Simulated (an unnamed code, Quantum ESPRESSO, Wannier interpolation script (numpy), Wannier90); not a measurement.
# Spin Hall response of ZrTi, part 3 of 3

Wanted: a Wannier model of ZrTi with spin–orbit coupling and its spin Hall conductivity.

Quantum ESPRESSO and Wannier90; PBE, plane waves, spinors with spin–orbit coupling; Wannier interpolation.

So far. Step 8 (Berry-phase sums): The model follows the run's bands within 1.5 eV of the Fermi energy to 20 meV r.m.s. and 93 meV at worst, inside the 50 and 400 meV that were set as limits. Step 8 (Berry-phase sums): On the meshes from coarse to fine the spin Hall component z:xy at 100 K reads -117, -35 and -54 (hbar/e) S/cm. The last step changes it by about 35 %, so the sum is not converged.

### Step 9. Spin Hall conductivity by postw90

Level of this step: PBE plane-wave DFT on spinors with spin-orbit coupling, PseudoDojo norm-conserving fully relativistic potentials; Wannier interpolation, rigid bands, intrinsic parts (Wannier90).

postw90 gives one component by its own formula, as a check of size and sign.

w.win reads:

```
(the same file with)
berry = true
berry_task = shc
shc_method = qiao
berry_kmesh = 15 15 9
shc_alpha = 1
shc_beta = 2
shc_gamma = 3
kubo_adpt_smr = false
kubo_smr_fixed_en_width = 0.1
fermi_energy_min = 12.7081
fermi_energy_max = 14.7081
fermi_energy_step = 0.1
```

Launch:

```
OMP_NUM_THREADS=1 mpirun -n 2 postw90.x w > shc.out
```

The program printed:

```text
[excerpt: banners, tables of k-points and intermediate centres left out]
                                    SYSTEM
                                    ------
                              Lattice Vectors (Ang)
                    a_1     3.111935   0.000000   0.000000
                    a_2     0.000000   3.111935   0.000000
                    a_3     0.000000   0.000000   4.197765
                   Unit Cell Volume:      40.65174  (Ang^3)
                        Reciprocal-Space Vectors (Ang^-1)
                    b_1     2.019061   0.000000   0.000000
                    b_2     0.000000   2.019061   0.000000
                    b_3     0.000000   0.000000   1.496793
 *----------------------------------------------------------------------------*
 |   Site       Fractional Coordinate          Cartesian Coordinate (Ang)     |
 +----------------------------------------------------------------------------+
 | zr   1   0.50000   0.50000   0.50000   |    1.55597   1.55597   2.09888    |
 | ti   1   0.00000   0.00000   0.00000   |    0.00000   0.00000   0.00000    |
 *----------------------------------------------------------------------------*
 *-------------------------------- POSTW90 -----------------------------------*
 |  Number of Wannier Functions               :                36             |
 |  Number of electrons per state             :                 1             |
 |  Scissor shift applied to conduction bands :             0.000             |
 |  Number of valence bands                   :       not defined             |
 |  Fermi energy     :      21 steps from   12.708 to   14.708 eV             |
 |  Output verbosity (1=low, 5=high)          :                 1             |
 |  Timing Level (1=low, 5=high)              :                 1             |
[... cut ...]
 | Completeness relation is fully satisfied [Eq. (B1), PRB 56, 12847 (1997)]  |
 +----------------------------------------------------------------------------+
 |                  b_k Vectors (Ang^-1) and Weights (Ang^2)                  |
 |                  ----------------------------------------                  |
 |            No.         b_k(x)      b_k(y)      b_k(z)        w_b           |
 |            ---        --------------------------------     --------        |
 +----------------------------------------------------------------------------+
 |                           b_k Directions (Ang^-1)                          |
 |                           -----------------------                          |
 |            No.           x           y           z                         |
 |            ---        --------------------------------                     |
 +----------------------------------------------------------------------------+
 Reading restart information from file w.chk :
 written on   at 21:27:27 ... done
 Reading overlaps from w.mmn in get_AA_R
 Computed and read Wannier centres different. This can happen for guiding_centres=T
 Reading spin matrices from w.spn in get_SS_R : Created
 Reading spin matrices from w.spn in get_SHC_R : Created
 Reading overlaps from w.mmn in get_SHC_R
 Properties calculated in module  b e r r y
   * Spin Hall Conductivity
     Qiao's SHC (Phys.Rev.B 98.214402)
     Fermi energy scan
 Calculation started
 Interpolation grid: 15 15 9
 Using fixed smearing
       fixed smearing width    0.100 eV
 Output data files related to Spin Hall conductivity:
   * w-shc-fermiscan.dat
 All done: postw90 exiting
```

T = 0 K, mesh [15, 15, 9]. The spin Hall conductivity, z:xy by shift of the Fermi energy, zero at the Fermi energy typed for the model:

```
shift of the Fermi energy (eV)  spin Hall conductivity, z:xy ((hbar/e) S/cm)
                        -1.000                                          49.1
                        -0.900                                          29.4
                        -0.800                                          19.9
                        -0.700                                           4.8
                        -0.600                                          18.4
                        -0.500                                         -13.9
                        -0.400                                         -34.8
                        -0.300                                          -3.2
                        -0.200                                          39.4
                        -0.100                                          27.8
                         0.000                                         -36.6
                         0.100                                         -29.2
                         0.200                                          15.2
                         0.300                                          -0.4
                         0.400                                         -21.3
                         0.500                                         -57.9
                         0.600                                          -147
                         0.700                                          -202
                         0.800                                          -323
                         0.900                                          -278
                         1.000                                          -266
```

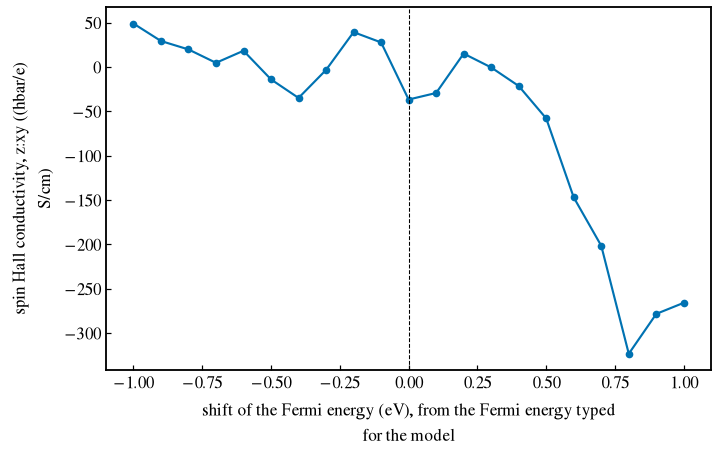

Spin Hall conductivity, z:xy, plotted against shift of the Fermi energy.

The scan is centred on the Fermi energy typed for the model. At zero temperature and on this coarse mesh it is a rough check: at zero shift it gives -36.6, and the dense sum at 100 K gave -53.7 for this component. The two also damp close pairs of states differently (0.1 and 0.02 eV), which matters where spin–orbit splittings are that small.

### Step 10. What came out

| Property | Result |
| --- | --- |
| spin Hall conductivity z:xy (spin:current,field) at 100 K | -54 (hbar/e) S/cm |
| orbital Hall conductivity z:xy at 100 K, atom-centred L of d and f shells and p of p-block atoms | 3361 (hbar/e) S/cm |
| Wannier functions | 36, miss along the path 20 meV r.m.s. near the Fermi energy |

In words: The spin Hall conductivity z:xy is -54 (hbar/e) S/cm (in doubt, see below). The largest component of the tensor is another one, x:yz with 133 on the last mesh and 122 on the one before. In doubt: the spin Hall value (not converged in the mesh; on the coarsest mesh the averaging over the point group removed a part that isn't small against it). Only the intrinsic part is computed; wherever there are carriers, scattering adds side-jump and skew parts of either sign. The cell comes from a database of computed structures and need not be a phase that has been made.

[Logs and program files are shortened in this print: banners, set-up blocks, solver, clock and traceback lines can be left out without a mark of their own.]

[Logs are printed without paths, hosts, clocks, repeated set-up lines and the standing remarks that a program may print on its own settings, such as how far it seeks lower states.]

[Hosts, paths, dates, database ids (printed as entryN), source tags and the programs' standing remarks are cut or masked in the printed files.]

[Where a cell is said to come from a database of computed structures, the database is the Materials Project.]

[Lattice constants of own cells that a recipe calls measured were typed without a cited source.]

[This study's Quantum ESPRESSO runs used version 7.5.]
